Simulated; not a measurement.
**V_Sr in SrCl2 (Fm-3m): charge-transition levels and formation energies**

Charge states of V_Sr in SrCl2 (Fm-3m), set against the band edges. Model: a cell of 54 host atoms with 1 Sr taken out.

Calculated with an electronic-structure code; place-levels on PBEsol runs: charge-transition levels and formation energies with image-charge correction and potential alignment at the atomic sites.

**1. Set-up**

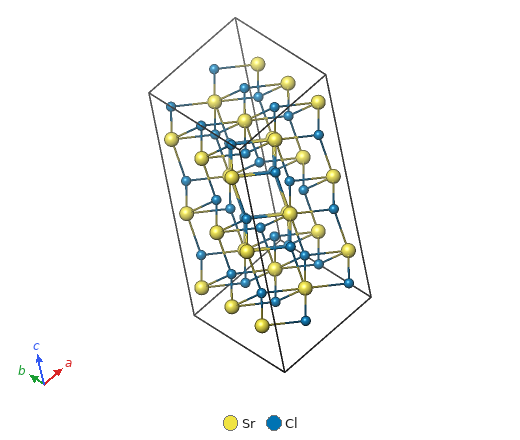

The cell as given, slightly off an axis (strontium yellow, chlorine blue). Some periodic images of atoms are drawn too.

The cell holds 53 atoms: 17 Sr and 36 Cl. Its edges and angles: a = 9.769 Å, b = 14.653 Å, c = 14.653 Å, α = 60.0°, β = 60.0°, γ = 60.0°. It derives from SrCl2 (space group Fm-3m). Nearest the centre at fractional (0.500, 0.333, 0.667): Cl8 at 2.99 Å, Cl5 at 2.99 Å, Cl42 at 2.99 Å, Cl32 at 2.99 Å, Cl18 at 2.99 Å, Cl14 at 2.99 Å, Cl36 at 2.99 Å, Cl44 at 2.99 Å.

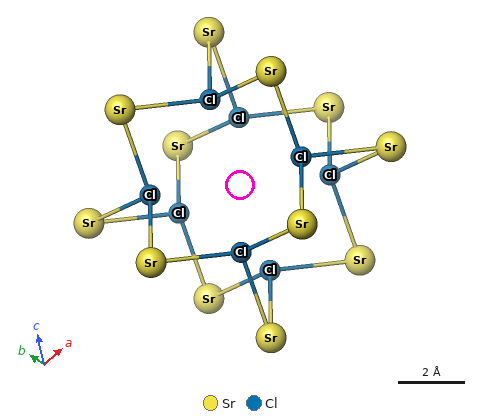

The atoms within 5 Å of the centre. A ring marks the centre wherever it is empty.

Structure file:

```xyz
53
Lattice="0.0000 6.9077 6.9077 10.3615 0.0000 10.3615 10.3615 10.3615 0.0000" Properties=species:S:1:pos:R:3 pbc="T T T"
Sr    0.0000    0.0000    0.0000
Cl    5.1807    5.1807    5.1807
Cl    1.7269    1.7269    1.7269
Sr    3.4538    3.4538    0.0000
Cl    8.6346    8.6346    5.1807
Cl    5.1807    5.1807    1.7269
Sr    6.9077    6.9077    0.0000
Cl   12.0884   12.0884    5.1807
Cl    8.6346    8.6346    1.7269
Sr    3.4538    0.0000    3.4538
Cl    8.6346    5.1807    8.6346
Cl    5.1807    1.7269    5.1807
Sr    6.9077    3.4538    3.4538
Cl   12.0884    8.6346    8.6346
Cl    8.6346    5.1807    5.1807
Sr   10.3615    6.9077    3.4538
Cl   15.5422   12.0884    8.6346
Cl   12.0884    8.6346    5.1807
Sr    6.9077    0.0000    6.9077
Cl   12.0884    5.1807   12.0884
Cl    8.6346    1.7269    8.6346
Sr   10.3615    3.4538    6.9077
Cl   15.5422    8.6346   12.0884
Cl   12.0884    5.1807    8.6346
Sr   13.8153    6.9077    6.9077
Cl   18.9961   12.0884   12.0884
Cl   15.5422    8.6346    8.6346
Sr    0.0000    3.4538    3.4538
Cl    5.1807    8.6346    8.6346
Cl    1.7269    5.1807    5.1807
Sr    3.4538    6.9077    3.4538
Cl    8.6346   12.0884    8.6346
Cl    5.1807    8.6346    5.1807
Sr    6.9077   10.3615    3.4538
Cl   12.0884   15.5422    8.6346
Cl    8.6346   12.0884    5.1807
Sr    3.4538    3.4538    6.9077
Cl    8.6346    8.6346   12.0884
Cl    5.1807    5.1807    8.6346
Sr    6.9077    6.9077    6.9077
Cl   12.0884   12.0884   12.0884
Cl    8.6346    8.6346    8.6346
Cl   15.5422   15.5422   12.0884
Cl   12.0884   12.0884    8.6346
Sr    6.9077    3.4538   10.3615
Cl   12.0884    8.6346   15.5422
Cl    8.6346    5.1807   12.0884
Sr   10.3615    6.9077   10.3615
Cl   15.5422   12.0884   15.5422
Cl   12.0884    8.6346   12.0884
Sr   13.8153   10.3615   10.3615
Cl   18.9961   15.5422   15.5422
Cl   15.5422   12.0884   12.0884
```

The host's dielectric constants go in as inputs: 3.02 for the electrons alone, 7.80 with the ions, from a response run on this crystal (DFPT, PBEsol) at that run's own cell.

The cell's shortest repeat is 9.8 Å.

**2. Charge states**

Levels follow from differences of total energies between charge states, each relaxed by itself.

Each atom starts 0.05 Å or so off its site in a random direction: a symmetric start keeps its symmetry, and would miss off-centre moves and Jahn–Teller distortions. Forces are taken at one point at (¼, ¼, ¼). The cell holds 2 electrons more than the neutral one, with a uniform background that keeps it neutral on the whole.

The sampling was tested on the host first: at the k-points planned (1x1x1 shifted 0.25 0.25 0.25) its energy lies 0.000 eV an atom from the dense-mesh value, under the bound of 0.02 eV set for this test; that bounds the host's error, not the defect's.

One state's input; the others differ in charge, spin, start and seed, and in occupations where the table says so.

qm2.relax/input.yaml reads:

```yaml
crystal:
  lattice:
    - [0.0, 3.45382961, 3.45382961]
    - [3.45382961, 0.0, 3.45382961]
    - [3.45382961, 3.45382961, 0.0]
  atoms:
    - { symbol: Sr, position: [0.0, 0.0, 0.0] }
    - { symbol: Cl, position: [0.75, 0.75, 0.75] }
    - { symbol: Cl, position: [0.25, 0.25, 0.25] }
  supercell: [2, 3, 3]
  defects: [{ vacancy: 42 }]
total_charge: -2
basis:
  ecutwfc: 420
  xc_grid: 2
hamiltonian:
  xc: pbesol
kpoints:
  mp_grid: { grid: [1, 1, 1], shift: [0.25, 0.25, 0.25] }
scf:
  occupations: { method: fixed }
  max_iter: 100
output:
  forces: true
  charged_corrections: { epsilon: 3.02, static_epsilon: 7.8 }
relax:
  f_tol: 0.02
  max_steps: 80
  random_displacement: { amplitude: 0.05, seed: 9475 }
checkpoint:
  write: "../qm2.relax.run"
  compress: false
  write_wavefunctions: true
  write_every: 100000
```

Command:

```console
dft run input.yaml --threads 4 --pin off --max-ram 14131MiB --backend cpu --events-out ev --progress --plain --runs-dir out
```

Defect states can disperse in a cell of this size, so the energy is taken again at a 2×2×2 shifted mesh, on the relaxed structure.

The run of this state that the levels use, under PBEsol:

qm2.point/input.yaml reads:

```yaml
crystal:
  checkpoint: "../qm2.relax.run"
  host: checkpoint
total_charge: -2
basis:
  ecutwfc: 420
  xc_grid: 2
hamiltonian:
  xc: pbesol
kpoints:
  mp_grid: { grid: [2, 2, 2], shift: [0.5, 0.5, 0.5] }
scf:
  occupations: { method: fermi_dirac, width: 0.01 }
  max_iter: 100
output:
  forces: true
  eigenvalues: true
  charged_corrections:
    epsilon: 3.02
    static_epsilon: 7.8
    defect_position: [0.5, 0.333333, 0.666667]
  eigenstates: { localisation: true }
  populations: true
  band_densities: [{ bands: [v1, v1] }, { bands: [c1, c1] }]
  write_density: true
  write_potential: true
  volumetric_format: npy
checkpoint:
  read: "../qm2.relax.run"
  write: "../qm2.point.run"
  compress: false
  write_wavefunctions: false
  write_every: 100000
```

Relaxations under PBEsol at one point at (¼, ¼, ¼); times on 4 threads of Arm Neoverse V2, shared host:

```csv
charge,moment (μB),occupations,outcome,steps,largest displacement against the far atoms (Å),time
−2,0,fixed,converged,6,0.21,87 s
−1,1,fixed,converged,4,0.14,3 min
0,0,fixed,converged,4,0.10,81 s
0,2,fixed,not converged,2,-,4.7 min
0,2,fermi-dirac,converged,4,0.10,3.7 min
+1,1,fixed,converged,5,0.07,8.2 min
+1,3,fixed,converged,4,0.07,4.6 min
```

Single points under PBEsol at a 2×2×2 shifted mesh; times on 4 threads of Arm Neoverse V2, shared host:

```csv
charge,moment (μB),occupations,outcome,time
−2,0,fermi-dirac,converged,2 min
−1,1,fermi-dirac,converged,4.7 min
0,0,fermi-dirac,converged,2.2 min
0,2,fermi-dirac,converged,6.7 min
+1,1,fermi-dirac,converged,7.2 min
+1,3,fermi-dirac,converged,6.7 min
```

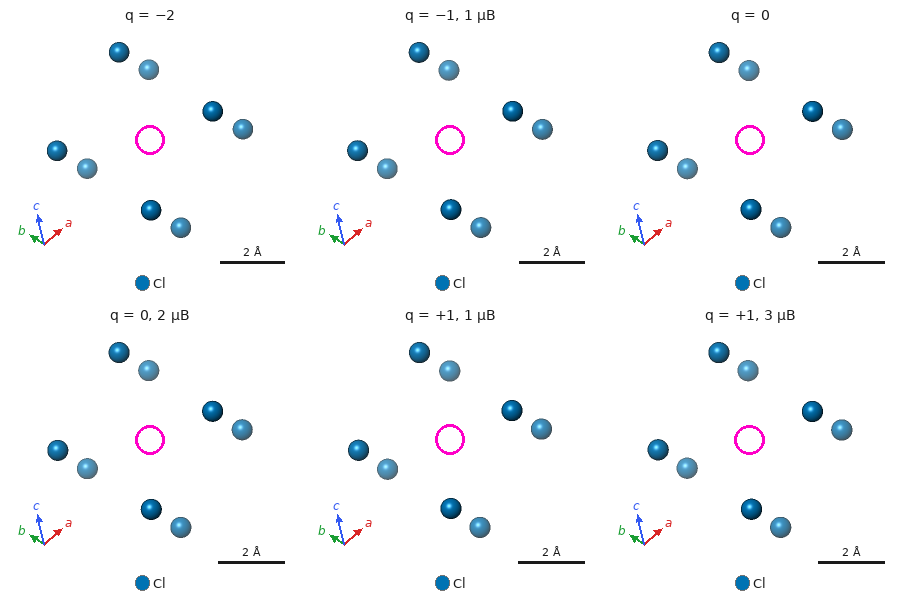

The structures near the centre after relaxation with PBEsol, by charge. A ring marks the centre wherever it is empty. Bonds to atoms that aren't drawn are left out.

Distances (Å) from the ideal centre to the nearest atoms after relaxation with PBEsol:

```csv
charge,moment (μB),1.,2.,3.,4.,5.,6.
−2,0,Cl 3.15,Cl 3.15,Cl 3.15,Cl 3.15,Cl 3.17,Cl 3.18
−1,1,Cl 3.10,Cl 3.10,Cl 3.11,Cl 3.11,Cl 3.11,Cl 3.11
0,0,Cl 3.07,Cl 3.07,Cl 3.07,Cl 3.07,Cl 3.07,Cl 3.08
0,2,Cl 3.07,Cl 3.07,Cl 3.07,Cl 3.07,Cl 3.07,Cl 3.08
+1,1,Cl 3.03,Cl 3.03,Cl 3.04,Cl 3.05,Cl 3.05,Cl 3.05
+1,3,Cl 3.02,Cl 3.03,Cl 3.03,Cl 3.04,Cl 3.04,Cl 3.04
```

**3. place-levels, PBEsol**

A charged cell interacts with its images and the background, and its potential has another zero than the host's. place-levels removes the first by a point-charge model, screened by the static dielectric constant since the ions have relaxed around the charge, and the second by comparing potentials at atoms far from the defect.

The host is a run of the defect-free crystal in the same cutoffs, grids and k-points, so that basis and sampling errors cancel in part in the differences. Its band edges come from a run of the primitive cell that searches the zone for them. The host is run in a cell of 27 atoms on a matching mesh. Chemical potentials are energies per atom of Sr (fcc), run with the same functional and cutoff.

levels.point.yaml reads:

```yaml
host:
  run: host.point.run
  levels_from: { run: edges.point.run }
states: [qm2.point.run, qm1_M1.point.run, q0.point.run, q0_M2.point.run, qp1_M1.point.run, qp1_M3.point.run]
geometry_from:
  qm2.point.run: qm2.relax.run
  qm1_M1.point.run: qm1_M1.relax.run
  q0.point.run: q0.relax.run
  q0_M2.point.run: q0_M2.relax_smeared.run
  qp1_M1.point.run: qp1_M1.relax.run
  qp1_M3.point.run: qp1_M3.relax.run
  host.point.run: host.relax.run
chemical_potentials:
  Sr:
    energy: -3492.215259
    dataset: "<sha256 of the dataset>"
epsilon: 3.02
static_epsilon: 7.8
vertical:
  - { from: qm2.point.run, to: qm2.point_neutral.run }
  - { from: qm1_M1.point.run, to: qm1_M1.point_neutral.run }
  - { from: qp1_M1.point.run, to: qp1_M1.point_neutral.run }
  - { from: qp1_M3.point.run, to: qp1_M3.point_neutral.run }
```

Command:

```console
dft place-levels levels.point.yaml -- --threads 4 --pin off --max-ram 14131MiB
```

Numbers of over 12 decimals in the logs are rounded to 6 here.

Output:

```text
[... repeated set-up lines and file paths are left out, and long positions are rounded to six places ...]
(+1/0) 0.000 eV above the valence edge (-0.193 eV without the band-filling correction), 5.253 eV under the conduction edge
(0/-1) 0.234 eV above the valence edge, 5.019 eV under the conduction edge
(-1/-2) 0.728 eV above the valence edge, 4.525 eV under the conduction edge
formation energy of charge +1: +10.036 eV with the Fermi level at the valence edge
formation energy of charge 0: +10.036 eV with the Fermi level at the valence edge
formation energy of charge -1: +10.270 eV with the Fermi level at the valence edge
formation energy of charge -2: +10.997 eV with the Fermi level at the valence edge
vertical -2 to 0: no energy, since no alignment is typed
  the change from vertical[0].from (qm2.point.run) to vertical[0].to (qm2.point_neutral.run): by its potential at epsilon 3.02 it stands at 0.499 0.334 0.666, with an rms radius of about 6.1 Å (3.2 3.7 3.7 Å across the planes of the cell's vectors); [...]
vertical -1 to 0: no energy, since no alignment is typed
  the change from vertical[1].from (qm1_M1.point.run) to vertical[1].to (qm1_M1.point_neutral.run): by its potential at epsilon 3.02 it stands at 0.503 0.333 0.667, with an rms radius of about 6.6 Å (3.5 4.0 4.0 Å across the planes of the cell's vectors); [...]
vertical +1 to 0: no energy, since no alignment is typed
  the change from vertical[2].from (qp1_M1.point.run) to vertical[2].to (qp1_M1.point_neutral.run): by its potential at epsilon 3.02 it stands at 0.516 0.335 0.667, with an rms radius of about 6.4 Å (3.2 4.0 4.0 Å across the planes of the cell's vectors); [...]
vertical +1 to 0: no energy, since no alignment is typed
[...]
of states[3] (q0_M2.point.run): its moments are held at its close (magnetization.spin_locking), by a field of 0.008 eV a Bohr magneton, and its energy and levels are of the state that this holds: a run that lets them go can end lower
  of vertical[0].from (qm2.point.run): it parts from the run at its places by a charge that spreads by about 3.2 Å along one vector (1.4 Å or more is wide), by its potential at epsilon 3.02, taken for that of held ions (one typed too small widens it), where [...]
  vertical[0].to (qm2.point_neutral.run): levels filled in part (TS 0.008 eV): its energy is of no whole electron's
  of vertical[1].from (qm1_M1.point.run): it parts from the run at its places by a charge that spreads by about 3.5 Å along one vector (1.4 Å or more is wide), by its potential at epsilon 3.02, taken for that of held ions (one typed too small widens it), [...]
  vertical[1].to (qm1_M1.point_neutral.run): levels filled in part (TS 0.003 eV): its energy is of no whole electron's
  vertical[2].from (qp1_M1.point.run): levels filled in part (TS 0.012 eV): its energy is of no whole electron's
  of vertical[2].from (qp1_M1.point.run): its moments are held at its close (magnetization.spin_locking), by a field of 0.013 eV a Bohr magneton, and its energy and levels are of the state that this holds: a run that lets them go can end lower; [...]
  vertical[2].to (qp1_M1.point_neutral.run): levels filled in part (TS 0.001 eV): its energy is of no whole electron's
  vertical[3].from (qp1_M3.point.run): levels filled in part (TS 0.013 eV): its energy is of no whole electron's
  of vertical[3].from (qp1_M3.point.run): its moments are held at its close (magnetization.spin_locking), by a field of 0.009 eV a Bohr magneton, and its energy and levels are of the state that this holds: a run that lets them go can end lower; [...]
  vertical[3].to (qp1_M3.point_neutral.run): levels filled in part (TS 0.001 eV): its energy is of no whole electron's
```

The job ended after 0.54 s (4 threads of Arm Neoverse V2, shared host).

Levels between the charges placed, in eV above the valence top:

```csv
,gap (eV),(+1/0),(0/−1),(−1/−2)
PBEsol,5.25,0.00,0.23,0.73
```

Corrections by state:

```csv
charge,moment (μB),image terms and alignment (eV),band filling (eV),ε used,"over the lowest of its charge, as the program ranks them, band filling apart (eV)"
+1,1.0,-0.240,-0.193,7.80,0.000
0,0.0,0.000,-,-,0.000
−1,1.0,0.550,-,7.80,0.000
−2,0.0,1.447,-,7.80,0.000
+1,3.0,-0.236,-,7.80,0.016
0,2.0,0.000,-,-,0.032
```

The charged structures listed were also run neutral, and place-levels reads from each pair, by the potential or the spins, how wide the charge is by which they differ; that can be the carrier of either run.

```csv
charge,rms radius (Å),spread where it is widest against the cell (Å),wide from (Å),reading
+1,6.4,3.15,1.38,wide
−1,6.6,3.49,1.38,wide
−2,6.1,3.16,1.38,wide
```

The neutral runs of these pairs need not share the spin of the lowest neutral state, and very wide values only mean spread over the cell.

From the program's caveats on the states, each cut to its opening words:

- charge +1 (1 μB), −2: it parts from the run at its places by a charge that spreads by about 3.2 Å along one vector (1.4 Å or more is wide), by its potential at epsilon 3.02, taken [...]
- charge +1 (1 μB): a band-filling correction moves a carrier to the host's band edge, which changes its energy by -0.193 eV
- charge +1 (1 μB): its alignment with the host at atomic sites is doubtful: the mean over the far sites moves by +0.0578 eV from their farther parts to their nearer, more than [...]
- charge +1 (1 μB): its moments are held at its close (magnetization.spin_locking), by a field of 0.013 eV a Bohr magneton, and its energy and levels are of the state that this [...]
- charge −1 (1 μB): it parts from the run at its places by a charge that spreads by about 3.5 Å along one vector (1.4 Å or more is wide), by its potential at epsilon 3.02, taken [...]
- charge −2: its alignment with the host at atomic sites is doubtful: the mean over the far sites moves by -0.0588 eV from their farther parts to their nearer, more than [...]
- charge +1 (3 μB): it parts from the run at its places by a charge that spreads by about 2.8 Å along one vector (1.4 Å or more is wide), by its potential at epsilon 3.02, taken [...]
- charge +1 (3 μB): its moments are held at its close (magnetization.spin_locking), by a field of 0.009 eV a Bohr magneton, and its energy and levels are of the state that this [...]
- charge 0 (2 μB): its moments are held at its close (magnetization.spin_locking), by a field of 0.008 eV a Bohr magneton, and its energy and levels are of the state that this [...]

Chemical potentials of the elements' reference phases, run alike. Formation energy by charge state (elemental references; gap 5.25 eV):

```csv
charge,at valence top (eV),at conduction bottom (eV),correction included (eV)
+1,10.04,15.29,-0.43
0,10.04,10.04,0.00
−1,10.27,5.02,0.55
−2,11.00,0.49,1.45
```

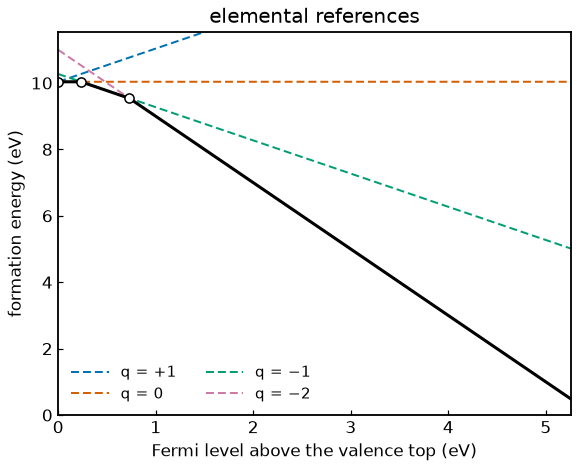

Formation energy against Fermi level; the thick line follows the lowest charge state and circles mark the transition levels.

Charge transition levels, in eV, zero at the valence-band top of the host:

```csv
,conduction bottom,valence top
V_Sr,5.25,0.00
```

```csv
,level,energy (eV)
V_Sr,(+1/0),0.00
V_Sr,(0/−1),0.23
V_Sr,(−1/−2),0.73
```

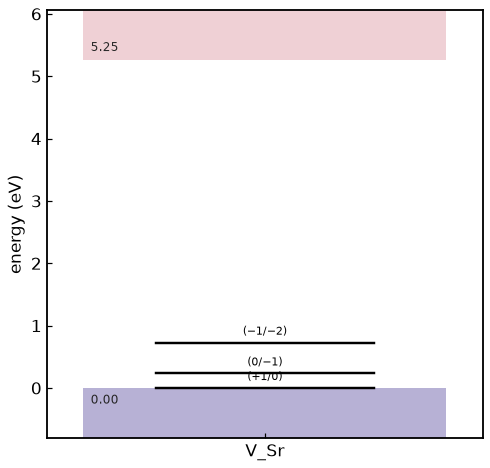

Charge transition levels. Shaded: valence and conduction bands.

**4. What came out**

```yaml
gap_of_the_host: 5.25 eV (PBEsol)
level_plus_1_over_0: 0.00 eV above the valence top (-0.19 eV above the valence top without the band-filling term)
level_0_minus_1: 0.23 eV above the valence top
level_minus_1_minus_2: 0.73 eV above the valence top
lowest_of_the_charges_placed_just_above_the_valence_top_0p02_ev: 0
lowest_of_the_charges_placed_just_below_the_conduction_bottom_0p02_ev: −2
lowest_formation_energy_at_mid_gap_of_the_charges_run_elemental_references: 5.74 eV
```

What this shows: Of the charges placed (−2, −1, 0 and +1), the lowest changes at 0.23 eV (0/−1) and 0.73 eV (−1/−2) above the valence top, in a gap of 5.25 eV. (0/−1) and (−1/−2) lie nearer to a band edge than the share of the finite-size correction in them (0.55 and 0.90 eV), and that correction holds for a localised charge alone. Charges below −2 were not placed, so these runs say nothing of levels that involve them. States placed: +1 at 1 μB and 3 μB; 0 at 0 μB and 2 μB; −1 at 1 μB; −2 at 0 μB. Other spin states or structures, where not listed, weren't placed. The program finds carriers beyond a band edge of the host and adds a band-filling term at charge +1 (-0.19 eV); steps to such a charge show no bound level, and a defect level inside a band would be read the same way. The program doubts the alignment of potentials for at least one state, a sign that the cell is small. Limits: PBEsol makes the gap too small and tends to spread out bound carriers; where a gas molecule sets a chemical potential or the host's formation energy, its binding is uncorrected.

[Logs are printed without paths, hosts, clocks, repeated set-up lines and the standing remarks that a program may print on its own settings, such as how far it seeks lower states.]

[Hosts, paths, dates, database ids (printed as entryN), source tags and the programs' standing remarks are cut or masked in the printed files.]

[Where a table of states has a column of steps, it counts the stored structures, which are thinned; the runs took as many ionic steps or more.]

[A defect's name tells the site on which it was built; relaxed atoms can leave that site.]

[For some hosts the program warned that the k-mesh of the response run may be too coarse for force constants and the static dielectric constant; such warnings are not shown here.]
